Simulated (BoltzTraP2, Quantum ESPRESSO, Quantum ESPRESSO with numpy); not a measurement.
# ZnS: band edges, effective masses and transport, part 4 of 4

How do electrons and holes move in ZnS? Find the band edges, their curvature and the transport coefficients against doping.

Quantum ESPRESSO 7.5; DFT PBEsol, scalar-relativistic, plane waves, PseudoDojo norm-conserving pseudopotentials.

So far, gap on the ground-state mesh (eV): step 2 (a first look on a coarse mesh) 1.97; step 3 (ground state) 1.98.

The database entry behind the starting cell differs from later determinations by our own check (about 0.1 % short), so it need not match the best structure at ambient conditions.

## (6) Boltzmann transport at constant relaxation time

Boltzmann transport with one relaxation time: doping only moves the chemical potential, and τ drops out of the Seebeck and Hall coefficients.

This step: DFT PBEsol, scalar-relativistic, plane waves, PseudoDojo norm-conserving pseudopotentials (Quantum ESPRESSO with numpy post-processing).

This step gave:

* hole density-of-states mass at 300 K: 2.15 m_e, all valleys
* electron density-of-states mass at 300 K: 0.168 m_e, all valleys; rough where light
* gap used: 1.976 eV

Rigid bands, constant relaxation time; rows that the mesh does not resolve are left out; x, y and z agree. Transport, by row, the first 40 of 45 rows:

```tsv
T (K)	doping (cm^-3, + holes)	mu - E_VBM (eV)	S x (uV/K)	sigma/tau x (1/(Ω m s))	kappa_e/tau x (W/(m K s))	S² sigma/tau x (W/(m K² s))	R_H, B along z (cm³/C)	Lorenz number (1e-8 V²/K²)	conductivity mass (m_e)	minority/majority carriers	mean S with tau ~ 1/DOS (uV/K)
300	-1.00e21	3.143	-12.8	5.71e19	4.41e14	9.33e9	-0.00535	2.58	0.494	1.30e-54	18
300	-3.00e20	2.664	-15.4	2.63e19	1.91e14	6.27e9	-0.0203	2.42	0.321	4.70e-46	-1.5
300	-1.00e20	2.363	-27.2	1.15e19	8.28e13	8.47e9	-0.0622	2.4	0.245	1.60e-40	-10.6
300	-3.00e19	2.166	-54.5	4.16e18	2.88e13	1.24e10	-0.208	2.31	0.203	1.10e-36	-29
300	-1.00e19	2.067	-101.6	1.52e18	9.72e12	1.57e10	-0.626	2.13	0.186	1.50e-34	-67.6
300	-1.00e18	1.966	-265.6	1.61e17	9.06e11	1.14e10	-6.24	1.87	0.175	7.30e-32	-220.1
300	-1.00e17	1.902	-459.7	1.62e16	8.93e10	3.43e9	-62.3	1.83	0.173	8.70e-30	-411.6
300	1.00e17	0.1725	800.2	3.79e15	2.02e10	2.43e9	63.2	1.78	0.743	8.90e-30	752.8
300	1.00e18	0.1129	601.8	3.79e16	2.02e11	1.37e10	6.31	1.78	0.743	8.80e-32	554.6
300	3.00e18	0.0843	507.3	1.14e17	6.07e11	2.93e10	2.1	1.78	0.743	9.70e-33	460.4
300	1.00e19	0.0524	404	3.80e17	2.03e12	6.20e10	0.629	1.78	0.742	8.50e-34	358.1
300	3.00e19	0.0219	310.6	1.14e18	6.15e12	1.10e11	0.208	1.79	0.74	8.70e-35	267.3
300	1.00e20	-0.0163	211	3.82e18	2.12e13	1.70e11	0.061	1.85	0.737	6.00e-36	173.9
300	3.00e20	-0.0644	128.5	1.14e19	6.88e13	1.88e11	0.0197	2.01	0.742	3.10e-37	97.7
300	1.00e21	-0.1576	64.7	3.63e19	2.47e14	1.52e11	0.00557	2.27	0.775	2.50e-39	42.2
600	-3.00e20	2.657	-30.7	2.60e19	3.74e14	2.46e10	-0.0204	2.4	0.325	3.80e-23	-2.8
600	-1.00e20	2.354	-54.3	1.13e19	1.57e14	3.33e10	-0.0625	2.31	0.25	3.90e-20	-20.3
600	-3.00e19	2.152	-103.3	4.02e18	5.11e13	4.29e10	-0.209	2.12	0.21	6.60e-18	-60.1
600	-1.00e19	2.041	-172.3	1.44e18	1.69e13	4.28e10	-0.629	1.96	0.196	1.70e-16	-125.5
600	-3.00e18	1.957	-264.9	4.46e17	5.00e12	3.13e10	-2.1	1.87	0.19	2.90e-15	-214.9
600	-1.00e18	1.894	-356.1	1.50e17	1.65e12	1.90e10	-6.28	1.84	0.188	2.90e-14	-304.8
600	-1.00e17	1.772	-552.9	1.51e16	1.65e11	4.61e9	-62.8	1.82	0.187	3.10e-12	-501
600	1.00e17	0.4015	884.8	3.72e15	3.99e10	2.91e9	58.8	1.79	0.757	3.10e-12	840.7
600	1.00e18	0.2824	686.4	3.72e16	3.99e11	1.75e10	5.88	1.79	0.757	3.10e-14	642.4
600	3.00e18	0.2254	591.8	1.12e17	1.20e12	3.91e10	1.96	1.79	0.757	3.40e-15	547.8
600	1.00e19	0.1627	488.2	3.72e17	4.00e12	8.87e10	0.587	1.79	0.757	3.10e-16	444.4
600	3.00e19	0.1044	394.1	1.12e18	1.20e13	1.73e11	0.195	1.8	0.757	3.30e-17	350.6
600	1.00e20	0.037	292.2	3.71e18	4.07e13	3.17e11	0.0582	1.83	0.759	2.70e-18	250
600	3.00e20	-0.0341	203.2	1.10e19	1.26e14	4.56e11	0.0191	1.9	0.765	2.30e-19	163.4
600	1.00e21	-0.1441	118.3	3.57e19	4.44e14	5.00e11	0.00552	2.07	0.789	8.10e-21	83.8
900	-3.00e20	2.646	-46.7	2.56e19	5.49e14	5.60e10	-0.0205	2.38	0.33	2.30e-15	-5.1
900	-1.00e20	2.34	-80.5	1.10e19	2.18e14	7.12e10	-0.0629	2.21	0.256	3.50e-13	-33.2
900	-3.00e19	2.128	-144	3.84e18	6.94e13	7.95e10	-0.211	2.01	0.22	1.80e-11	-90.6
900	-1.00e19	1.999	-222.3	1.36e18	2.32e13	6.70e10	-0.633	1.9	0.208	2.80e-10	-167.1
900	-3.00e18	1.889	-319.4	4.17e17	6.92e12	4.25e10	-2.11	1.84	0.203	3.90e-9	-263.1
900	-1.00e18	1.799	-412.1	1.40e17	2.30e12	2.38e10	-6.33	1.83	0.201	3.70e-8	-355.3
900	-1.00e17	1.618	-609.6	1.40e16	2.30e11	5.22e9	-63.3	1.82	0.201	3.90e-6	-552.6
900	1.00e17	0.6513	936.9	3.62e15	5.93e10	3.17e9	56.6	1.82	0.779	3.90e-6	888.7
900	1.00e18	0.4727	738.6	3.62e16	5.90e11	1.97e10	5.66	1.81	0.779	3.90e-8	691.9
900	3.00e18	0.3873	643.9	1.08e17	1.77e12	4.50e10	1.89	1.81	0.779	4.30e-9	597.3
```

Mean of the diagonal. Table of Seebeck coefficient by p-type doping:

```tsv
p-type doping (cm^-3)	300 K (μV/K)	600 K (μV/K)	900 K (μV/K)
1.0e17	800	885	937
1.0e18	602	686	739
3.0e18	507	592	644
1.0e19	404	488	540
3.0e19	311	394	446
1.0e20	211	292	343
3.0e20	128	203	252
1.0e21	64.7	118	160
```

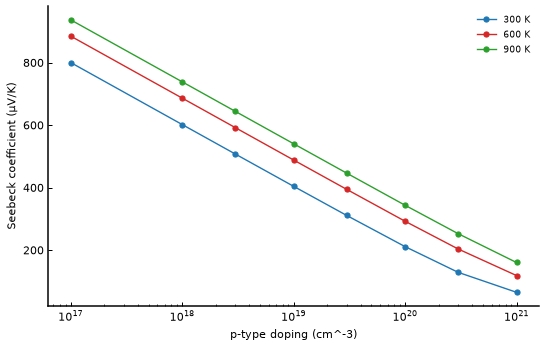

Seebeck coefficient, plotted against p-type doping.

The density of states by energy, zero at the valence-band maximum; read off at these points:

```tsv
energy (eV)	density of states (states/eV/cell)
-1.50	1.73
-1.25	1.73
-1.00	1.77
-0.75	1.18
-0.50	0.79
-0.25	0.472
0.00	0.026
0.25	0
0.50	0
0.75	0
1.00	0
1.25	0
1.50	0
1.75	0
2.00	0.003
2.25	0.014
2.50	0.019
2.75	0.0395
3.00	0.067
3.25	0.235
```

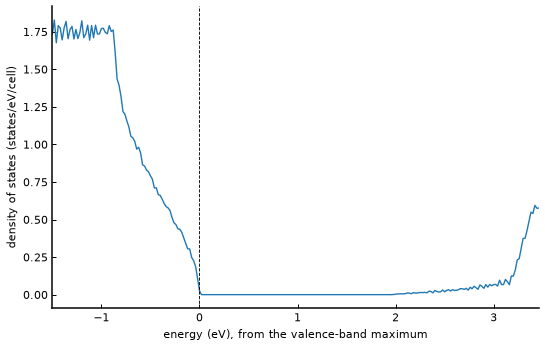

Density of states, plotted against energy.

Settings: bands on 22×22×22 points, 2036 star functions (5 a point), sums on 120×120×120; no shift of the gap.

The thermal density-of-states mass of electrons, 0.17 mₑ, agrees with 0.16 mₑ from the curvature and the valley count.

## (7) BoltzTraP2

BoltzTraP2 reads the same dense bands, as an independent check.

This step: DFT PBEsol, scalar-relativistic, plane waves, PseudoDojo norm-conserving pseudopotentials; rigid bands, constant relaxation time (BoltzTraP2 26.3.1).

Command:

```
$ btp2 -vv -n 8 interpolate -m 10 -e -0.2 -E 0.2 x.save
$ btp2 -vv -n 8 integrate interpolation.bt2 300:801:250
```

Numbers of over 12 decimals in the logs are rounded to 6 here.

Log:

```text
[... loader messages cut ...]
INFO    │ successfully loaded a Quantum ESPRESSO calculation
INFO    │ Fermi energy: 0.264821
INFO    │ Number of independent second-order linear response tensors: 1
INFO    │ Nvalence (before BANDANA) = 26
INFO    │ BANDANA output
INFO    │ 10 0.068067 0.264821 True
INFO    │ 11 0.147196 0.264821 True
INFO    │ 12 0.163969 0.264821 True
INFO    │ 13 0.337427 0.467776 True
INFO    │ 14 0.410386 0.519627 True
INFO    │ Nvalence (after BANDANA chops off low and high lying bands) = 6.0
INFO    │ there are 328 irreducible k points in the input
INFO    │ 3280 irreducible k points have been requested
INFO    │ 48 unique rotations
INFO    │ 157440 total k points in the sphere
INFO    │ 3718 irreducible k points have been generated
INFO    │ the interpolation took 1.63 s
INFO    │ about to save the results to <dir>
INFO    │ saving the results took 0.182 s
INFO    │ successfully loaded a BT2 calculation
INFO    │ Fermi energy: 0.264821
INFO    │ sucessfully loaded interpolation.bt2
INFO    │ rebuilding the bands took 1.47 s
INFO    │ computing the DOS took 0.919 s
INFO    │ smoothing the DOS took 0.000652 s
INFO    │ Temperatures: [300. 550. 800.]
INFO    │ Fermi level from DFT: 0.264821
INFO    │ Refined Fermi level: 0.301134
INFO    │ Intrinsic chemical potential for each T: [0.30113367 0.30113367 0.30113367]
INFO    │ Chemical potentials: [0.09172811 0.09220295 0.0926778  0.09315264 0.09362748 0.09410233
INFO    │  ...
INFO    │ computing the FD moments took 0.245 s
INFO    │ trace output file: interpolation.trace
INFO    │ conductivity/seebeck output file: interpolation.condtens
INFO    │ Hall coefficient output file: interpolation.halltens
INFO    │ JSON output file: interpolation.btj
```

Wall time 7.9 s (8 threads of Arm Neoverse V2, shared host); peak memory 0.89 GiB.

Resolved: 1.6 or more steps of the interpolation mesh to the thermal or Fermi wavevector, and some 400 points in the thermal shell; interpolated between the rows of .condtens and .halltens to the stated doping; x, y and z agree. Transport, by row:

```tsv
T (K)	doping (cm^-3, + holes)	mu - E_VBM (eV)	S x (uV/K)	sigma/tau x (1/(Ω m s))	kappa_e/tau x (W/(m K s))	R_H xyz, B along z (cm³/C)	resolved by the mesh
300	-1.00e21	3.143	-14.8	5.65e19	4.51e14	-0.0054	yes
300	-3.00e20	2.663	-11.8	2.68e19	1.85e14	-0.02	yes
300	-1.00e20	2.364	-27.8	1.17e19	8.19e13	-0.0613	no
300	-3.00e19	2.166	-52	4.27e18	2.81e13	-0.203	no
300	-1.00e19	2.068	-106.4	1.50e18	9.70e12	-0.633	no
300	-1.00e18	1.966	-261.3	1.60e17	9.07e11	-6.3	no
300	1.00e18	0.1128	600.3	3.82e16	2.04e11	6.08	yes
300	1.00e19	0.0523	402.6	3.82e17	2.05e12	0.605	yes
300	3.00e19	0.0218	309.3	1.15e18	6.21e12	0.2	yes
300	1.00e20	-0.0164	210.2	3.82e18	2.14e13	0.0587	yes
300	3.00e20	-0.0645	128.9	1.13e19	6.92e13	0.0195	yes
300	1.00e21	-0.1578	64.9	3.65e19	2.47e14	0.00557	yes
550	-1.00e21	3.127	-31.5	5.79e19	9.15e14	-0.00538	yes
550	-3.00e20	2.658	-27.3	2.61e19	3.43e14	-0.0204	yes
550	-1.00e20	2.357	-51.5	1.14e19	1.45e14	-0.0621	yes
550	-3.00e19	2.156	-94.8	4.07e18	4.74e13	-0.208	no
550	-1.00e19	2.047	-163.8	1.45e18	1.57e13	-0.629	no
550	-1.00e18	1.908	-344.1	1.50e17	1.56e12	-6.34	yes
550	1.00e18	0.2524	675.3	3.74e16	3.67e11	5.82	yes
550	1.00e19	0.1426	477.2	3.74e17	3.69e12	0.581	yes
550	3.00e19	0.0889	383.2	1.12e18	1.11e13	0.193	yes
550	1.00e20	0.0265	281.7	3.72e18	3.76e13	0.0577	yes
550	3.00e20	-0.0406	193.5	1.11e19	1.16e14	0.019	yes
550	1.00e21	-0.1472	110.3	3.59e19	4.12e14	0.00553	yes
800	-1.00e21	3.103	-51.8	5.87e19	1.47e15	-0.00541	yes
800	-3.00e20	2.65	-40.8	2.57e19	4.91e14	-0.0206	yes
800	-1.00e20	2.346	-72.7	1.11e19	1.98e14	-0.0626	yes
800	-3.00e19	2.137	-130.9	3.90e18	6.37e13	-0.21	yes
800	-1.00e19	2.015	-207.7	1.38e18	2.11e13	-0.632	yes
800	-1.00e18	1.833	-395.9	1.42e17	2.10e12	-6.34	yes
800	1.00e18	0.4075	723.1	3.65e16	5.23e11	5.67	yes
800	1.00e19	0.2481	525	3.65e17	5.26e12	0.567	yes
800	3.00e19	0.1711	430.7	1.09e18	1.58e13	0.189	yes
800	1.00e20	0.0837	328.4	3.64e18	5.32e13	0.0565	yes
800	3.00e20	-0.0044	237.7	1.08e19	1.63e14	0.0187	yes
800	1.00e21	-0.1292	147.2	3.52e19	5.66e14	0.00547	yes
```

Where its mesh resolves the carriers it lies within 4 µV/K of the own sums, in the mean over directions.

## (8) Summary of results

| Item | Value |
| --- | --- |
| gap | 1.976 eV, direct |
| valence-band maximum | Γ |
| conduction-band minimum | Γ |
| electron masses (mₑ) | 0.162, 0.162, 0.162 |
| hole masses along [100], from the top branch down (mₑ) | 0.686, 0.686, 0.176 |
| hole masses along [111], from the top branch down (mₑ) | 1.48, 1.48, 0.138 |
| Seebeck coefficient at 300 K, n-type 1e19 cm⁻³ (x, y, z) | -102, -102, -102 µV/K |
| Seebeck coefficient at 300 K, p-type 1e19 cm⁻³ (x, y, z) | 404, 404, 404 µV/K |

In words: ZnS has a direct gap of 1.98 eV at this level, from Γ to Γ, with conductivity masses of 0.16 mₑ (from the curvature) for electrons and 0.74 mₑ (thermal average) for holes. The conduction valley is nearly isotropic. The valence top is 3-fold degenerate, so holes have several branches whose masses depend on direction. At 1e20 cm⁻³ and 300 K the power factor over τ is larger for holes, by a factor of 20; equal relaxation times are assumed, which favours heavy bands. BoltzTraP2 and the finer own interpolation differ by 1 µV/K in the median over 8 shared points, 4 at most. In a two-band k·p picture mₑ/m* = 1 + E_P/E_g, which gives a Kane energy of 10 eV: the mass scales with the gap, so a level that opens the gap makes the electrons heavier. Between 1e17 and 1e18 cm⁻³ the Seebeck coefficient of holes falls by 198 µV/K, the (k/e) ln 10 = 198 µV/K a decade of a non-degenerate gas. Semilocal functionals usually give gaps that are too small, and light masses that are too light along with them. Without spin–orbit coupling the valence top is threefold; the coupling would split off one band and change the heavy-hole masses.

Comparison with the measured values:

```
                  quantity  measured  PBEsol PseudoDojo norm-conserving, Quantum ESPRESSO
band gap (direct gap) (eV)      3.85                                      1.98 (-1.87 eV)
```

Measured values from arxiv:0911.5022 (2009).

How well it matches: The band gap is off by -1.87 eV: a clear miss. Local and semilocal functionals usually give gaps below the measured ones. Zero-point and thermal motion shift the measured gap.

[Launcher and loader lines and one remark on files are left out of these logs.]

[Logs are printed without paths, hosts, clocks, repeated set-up lines and the standing remarks that a program may print on its own settings, such as how far it seeks lower states.]

[Hosts, paths, dates, database ids (printed as entryN), source tags and the programs' standing remarks are cut or masked in the printed files.]
